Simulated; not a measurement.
Field-gradient calculation, with input and output: Rb4MgSe4O14 (part 1 of 2)

The run: field-gradient calculation of Rb4MgSe4O14 (23 atoms in the cell). Method and program: DFT, r2SCAN, plane-wave PAW, default files, scalar-relativistic, no spin polarisation.

The structure derives from a Materials Project entry. It belongs to a series of runs on one base structure; here: functional r2SCAN. Figures and captions count atoms from 1; the log counts them from 0 in places.

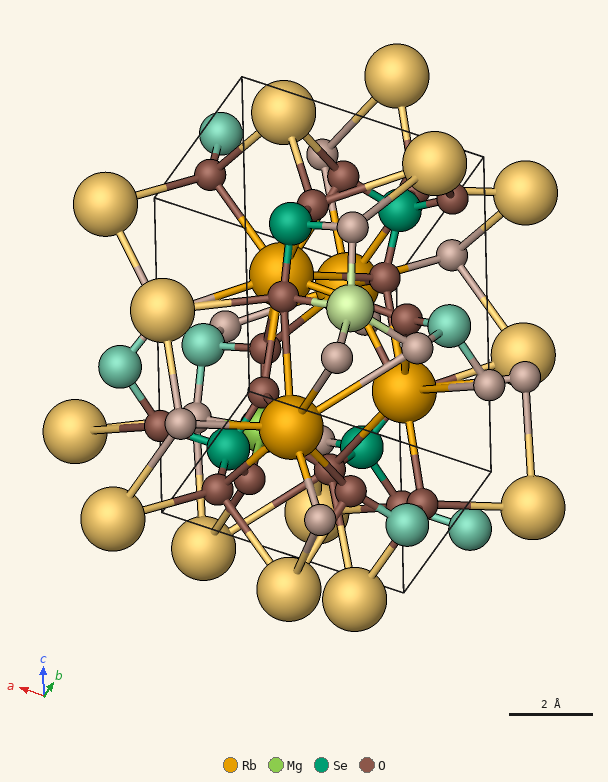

*The input geometry (ball-and-stick view of the cell of the calculation, seen at an oblique angle; neighbours outside the cell are drawn fainter).*

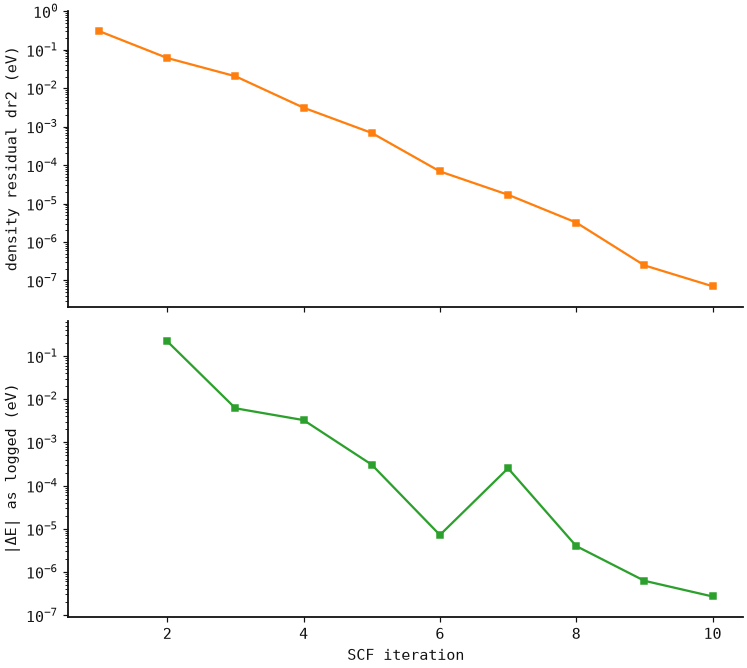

*Convergence of the self-consistent field: density residual dr2 and size of the energy change against the SCF iteration.*

The residual falls at every step.

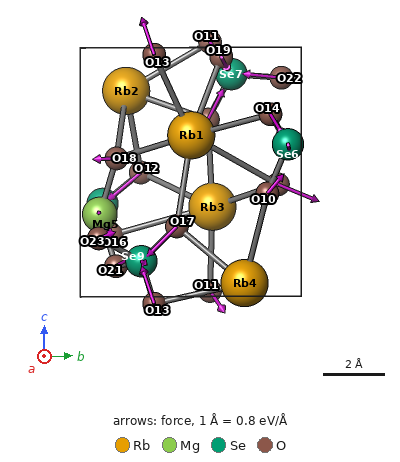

*Forces on the atoms as pink arrows (ball-and-stick view of the cell of the calculation, along the a axis; atoms are numbered from 1 in the order of the input); the smallest are left out.*

The largest act on O20 (1.20 eV/Å); O13 (1.18 eV/Å); O12 (1.17 eV/Å); O17 (1.15 eV/Å), among others. The geometry is not a stationary point of this energy.

The input and output of the run follow.

The input
```yaml
crystal:
  lattice:
    - [7.8916642241, 0.0, 0.0]
    - [3.6514589675, 7.2753195289, 0.0]
    - [0.2428440574, 0.0316440275, 8.1845390993]
  atoms:
    - { symbol: Rb, position: [0.667194, 0.502542, 0.647617] }
    - { symbol: Rb, position: [0.283328, 0.208426, 0.82678] }
    - { symbol: Rb, position: [0.202367, 0.597979, 0.360389] }
    - { symbol: Rb, position: [0.732716, 0.743173, 0.053176] }
    - { symbol: Mg, position: [0.604531, 0.089188, 0.331125] }
    - { symbol: Se, position: [0.787637, 0.93963, 0.609935] }
    - { symbol: Se, position: [0.23554, 0.684084, 0.892541] }
    - { symbol: Se, position: [0.198037, 0.101485, 0.373348] }
    - { symbol: Se, position: [0.821066, 0.277018, 0.142521] }
    - { symbol: O, position: [0.791527, 0.846572, 0.413145] }
    - { symbol: O, position: [0.134344, 0.587344, 0.021752] }
    - { symbol: O, position: [0.087987, 0.274514, 0.498898] }
    - { symbol: O, position: [0.89157, 0.335096, 0.97165] }
    - { symbol: O, position: [0.664552, 0.86034, 0.731004] }
    - { symbol: O, position: [0.266136, 0.577799, 0.710477] }
    - { symbol: O, position: [0.349298, 0.142633, 0.248345] }
    - { symbol: O, position: [0.730088, 0.43774, 0.281634] }
    - { symbol: O, position: [0.614924, 0.164531, 0.555785] }
    - { symbol: O, position: [0.450956, 0.637972, 0.962439] }
    - { symbol: O, position: [0.296307, 0.893936, 0.449103] }
    - { symbol: O, position: [0.692203, 0.162062, 0.122825] }
    - { symbol: O, position: [0.100119, 0.909833, 0.877372] }
    - { symbol: O, position: [0.030905, 0.084437, 0.234807] }
kpoints:
  mp_grid: { grid: [5, 5, 4] }
scf:
  occupations: { method: fermi_dirac, width: 0.05 }
hamiltonian:
  xc: r2scan
  pseudopotentials: { kind: paw }
output:
  forces: true
  stress: true
  populations: true
  efg:
    quadrupole_moments_barn: { Rb: 0.1335, Mg: 0.1994, O: -0.02558 }
    contact_densities: true
```

Run as:
```bash
dft run input.yaml --threads 2 --pin off --max-ram 5120MiB --backend cpu --events-out ev --progress --plain --runs-dir out
```

The program's output
```
Rb: output.efg is read without spin–orbit coupling, which moves field gradients at and beside such atoms by some per cent and up to a factor of two; PAW files take it under magnetization.noncollinear and magnetization.spin_orbit
Engine: dft, aarch64-unknown-linux-gnu
Pseudopotentials: kind: paw
Pseudopotential: Rb, paw, valence charge 9, recommended cutoff 500 eV (meta_gga), Rb.paw
Pseudopotential: Mg, paw, valence charge 10, recommended cutoff 500 eV (meta_gga), Mg.paw
Pseudopotential: Se, paw, valence charge 16, recommended cutoff 500 eV (meta_gga), Se.paw
Pseudopotential: O, paw, valence charge 6, recommended cutoff 500 eV (meta_gga), O.paw
Functional definition: r2SCAN
  parameter k0 = 0.174
  parameter k1 = 0.065
  parameter a1 = 4.9479
  exchange = r2scan_x(k0 = k0, k1 = k1, a1 = a1)
  correlation = r2scan_c
Crystal: 23 atoms, lattice volume = 469.910 Å³
Basis set: ecut = 500 eV, 11937 PW (Γ), exchange–correlation on 240×240×240 points (64 copies of the dense FFT grid, shifted against one another)
Bands: 120, of which v1, the nominal top of the filled ones, is band 97 counted from 1 (96 counted from 0)
Symmetry: 1 space group operations
Space group: P1 (ITA 1), of the structure as read, at distance tolerance 7.8e-5 Å
k-points: 51 of 100 (time reversal used)
Non-local potential: Rb, projectors of the file, l = 0: 3, l = 1: 2, l = 2: 2
Non-local potential: Mg, projectors of the file, l = 0: 3, l = 1: 2, l = 2: 1
Non-local potential: Se, projectors of the file, l = 0: 2, l = 1: 2, l = 2: 3, l = 3: 1
Non-local potential: O, projectors of the file, l = 0: 2, l = 1: 2, l = 2: 1
PAW form: soft (Blöchl's): semilocal exchange-correlation on the pseudo side does not see the compensation charge
PAW frozen core: Rb, regenerated for the run's functional (the file was generated under x = pbe(κ = 0.804, μ = 0.2195149727645171), c = pbe(β = 0.06672455060314922))
PAW frozen core: Mg, regenerated for the run's functional (the file was generated under x = pbe(κ = 0.804, μ = 0.2195149727645171), c = pbe(β = 0.06672455060314922))
PAW frozen core: Se, regenerated for the run's functional (the file was generated under x = pbe(κ = 0.804, μ = 0.2195149727645171), c = pbe(β = 0.06672455060314922))
PAW frozen core: O, regenerated for the run's functional (the file was generated under x = pbe(κ = 0.804, μ = 0.2195149727645171), c = pbe(β = 0.06672455060314922))
PAW one-centre angular grid: Rb, 302 points (default); XC on 160 Gauss nodes
PAW one-centre angular grid: Mg, 302 points (default); XC on 224 Gauss nodes
PAW one-centre angular grid: Se, 590 points (default); XC on 160 Gauss nodes
PAW one-centre angular grid: O, 302 points (default); XC on 160 Gauss nodes
Initial density: superposition of atomic densities (neutral atoms: chi_scale 0, normalization atom), corrected by the library's trained network
Initial wavefunctions: pseudopotential atomic-orbital guess
Functional: x = r2scan, c = r2scan; τ floored in thin density (d = 2e-4 eV/Å³)
SCF iter   1: F=—  HF=-44904.742057 eV  |F-HF|=—  |Δ(HF+E_count)|=         —  Δρ=7.54e-3  dr2=3.05e-1  dr2_τ=1.06e0  ethr=1.77e-3  ⟨swp⟩=6.3  Hψ=26326  notcnv=0  defer=121
preconditioner: auto → Resta (q_TF=auto, 2.354 Å⁻¹)  ε∞=2.9  [insulator: Δε(μ)=2.296 eV  Ē_g=14.511 eV  σ=0.050 eV  W_gap=1.00  n_scr=96 (ndim 8)  ℏωp=20.0 eV  f_vac=0.232  D(μ)=0.00/eV (n_scr^D=0)  ε∞_Penn≈2.9]
SCF iter   2: F=—  HF=-44904.960362 eV  |F-HF|=—  |Δ(HF+E_count)|=   2.18e-1  Δρ=4.14e-3  dr2=6.09e-2  dr2_τ=6.22e-3  ethr=1.57e-4  ⟨swp⟩=3.0  Hψ=11082  notcnv=0  defer=791
SCF iter   3: F=—  HF=-44904.954218 eV  |F-HF|=—  |Δ(HF+E_count)|=   6.14e-3  Δρ=1.88e-3  dr2=2.04e-2  dr2_τ=2.26e-3  ethr=3.14e-5  ⟨swp⟩=2.1  Hψ=9255  notcnv=0  defer=791
SCF iter   4: F=—  HF=-44904.950945 eV  |F-HF|=—  |Δ(HF+E_count)|=   3.27e-3  Δρ=6.83e-4  dr2=3.10e-3  dr2_τ=2.89e-4  ethr=1.05e-5  ⟨swp⟩=2.0  Hψ=9168  notcnv=0  defer=791
SCF iter   5: F=—  HF=-44904.950641 eV  |F-HF|=—  |Δ(HF+E_count)|=   3.04e-4  Δρ=3.55e-4  dr2=6.85e-4  dr2_τ=7.38e-5  ethr=1.60e-6  ⟨swp⟩=2.0  Hψ=10504  notcnv=0  defer=788
SCF iter   6: F=—  HF=-44904.950648 eV  |F-HF|=—  |Δ(HF+E_count)|=   7.16e-6  Δρ=1.13e-4  dr2=6.84e-5  dr2_τ=6.49e-6  ethr=3.53e-7  ⟨swp⟩=2.0  Hψ=8671  notcnv=0  defer=788
SCF iter   7: F=—  HF=-44904.950899 eV  |F-HF|=—  |Δ(HF+E_count)|=   2.51e-4  Δρ=6.20e-5  dr2=1.69e-5  dr2_τ=2.05e-6  ethr=3.52e-8  ⟨swp⟩=2.0  Hψ=9672  notcnv=0  defer=788
SCF iter   8: F=—  HF=-44904.950903 eV  |F-HF|=—  |Δ(HF+E_count)|=   3.97e-6  Δρ=2.69e-5  dr2=3.20e-6  dr2_τ=4.12e-7  ethr=8.70e-9  ⟨swp⟩=2.0  Hψ=8703  notcnv=0  defer=788
SCF iter   9: F=—  HF=-44904.950904 eV  |F-HF|=—  |Δ(HF+E_count)|=   6.23e-7  Δρ=6.97e-6  dr2=2.46e-7  dr2_τ=2.54e-8  ethr=1.65e-9  ⟨swp⟩=2.0  Hψ=9672  notcnv=0  defer=788
SCF iter  10: F=-44904.950904 eV  HF=-44904.950904 eV  |F-HF|=4.77e-9  |Δ(HF+E_count)|=   2.70e-7  Δρ=3.93e-6  dr2=7.05e-8  dr2_τ=8.17e-9  ethr=5.15e-11  ⟨swp⟩=11.9  Hψ=30769  notcnv=0
SCF 1 converged in 10 iterations: F = -44904.950904 eV  dr2 = 7.05e-8
  greatest PAW one-centre occupation: 1.000 electrons in one spin orbital (limit 2), on the Mg atom at site 4 (counted from 0), in its partial waves of l = 0
SCF converged after 10 iterations
Free energy (F): -44904.950904 eV
Harris-Foulkes:  -44904.950904 eV  (|F-HF|=4.77e-9)
Internal energy: -44904.950904 eV  (E = F + TS)
E sigma→0 (E₀):  -44904.950904 eV
Entropy (-TS):   -0.000000 eV (-0.000 meV/atom)
Fermi energy:    3.515132 eV
--- Per-component energies (eV) ---
  E_band       = -3272.851999
  E_kinetic    = 3762.457626
  E_local      = -26140.009045  (includes V_loc(G=0)·N_el)
  E_nonlocal   = -889.726997
  E_hartree    = 11154.302594
  E_xc         = -1933.039712
  E_vxc        = -2542.144629  (∫ρ·V_xc dr)
  E_paw        = -20803.336353  (= ΣΔE_a)
  E_vpaw       = 66.470410  (= ΣTr[D̂ρ^β])
  E_aug_tail   = 0.013312  (compensation charges beyond the density's cutoff)
  E_vtau       = 161.486022  (kinetic-family band-sum trace: ∫τ·v_τ [+ j·A + Jᵃ·Aᵃ] dr)
  E_ewald      = -10047.492157
  E_core_change = -8.120172  (= ΣΔE_core)
  E_smearing   = -0.000000  (= −TS)
  E_closure    = -0.000000  (closes the sum)
  Σ components = -44904.950904   (vs F -44904.950904, Δ=0.00e0)
--- Forces (eV/Å), atoms counted from 1 ---
  atom   1  Rb    -0.03826798     0.04661049    -0.00495329
  atom   2  Rb     0.01637215    -0.02347900     0.01528222
  atom   3  Rb    -0.01443278     0.03601930     0.04342188
  atom   4  Rb     0.02940289    -0.06175993    -0.01618341
  atom   5  Mg     0.00782709    -0.05948073     0.11197432
  atom   6  Se    -0.96703042     0.04570647    -0.20144307
  atom   7  Se    -0.01917323    -0.03435217    -0.00580523
  atom   8  Se     0.13967950    -0.04169313     0.16044676
  atom   9  Se    -0.14613884     0.17217079    -0.11034457
  atom  10  O      0.04344255     0.45179223     0.53388695
  atom  11  O      0.62008430     0.39774777    -0.59517981
  atom  12  O      0.13264798    -0.88885754    -0.74301763
  atom  13  O     -0.50761147    -0.33436272     1.00755486
  atom  14  O      0.65975129     0.35519967    -0.59801439
  atom  15  O      0.12679056     0.43151352     0.83824997
  atom  16  O     -0.64281937    -0.20284782     0.63338209
  atom  17  O      0.08700359    -0.81157033    -0.80680317
  atom  18  O      0.17166060    -0.65168068    -0.02243616
  atom  19  O     -0.86878322     0.17068811    -0.33734655
  atom  20  O     -0.05706164     1.10386405    -0.46137234
  atom  21  O      0.85568328     0.48593790     0.27192579
  atom  22  O      0.18949782    -1.05692428     0.11197445
  atom  23  O      0.18144015     0.46989466     0.17485561
  max |Σ_I F_I| component: 1.37e-4 eV/Å
--- Stress (GPa, compression-positive) ---
       -3.453421      -0.264339       0.435040
       -0.264337      -3.998397      -0.010994
        0.435043      -0.010995      -4.001380
  P = ⅓ Tr σ = -3.8177 GPa (-38.177 kbar)
```

Timing: the run behind this (23 atoms in its input) took 8.6 min of wall time on 2 threads of Arm Neoverse V2, with a peak memory of 3.3 GiB. The host was shared with other jobs. The program was a development build.
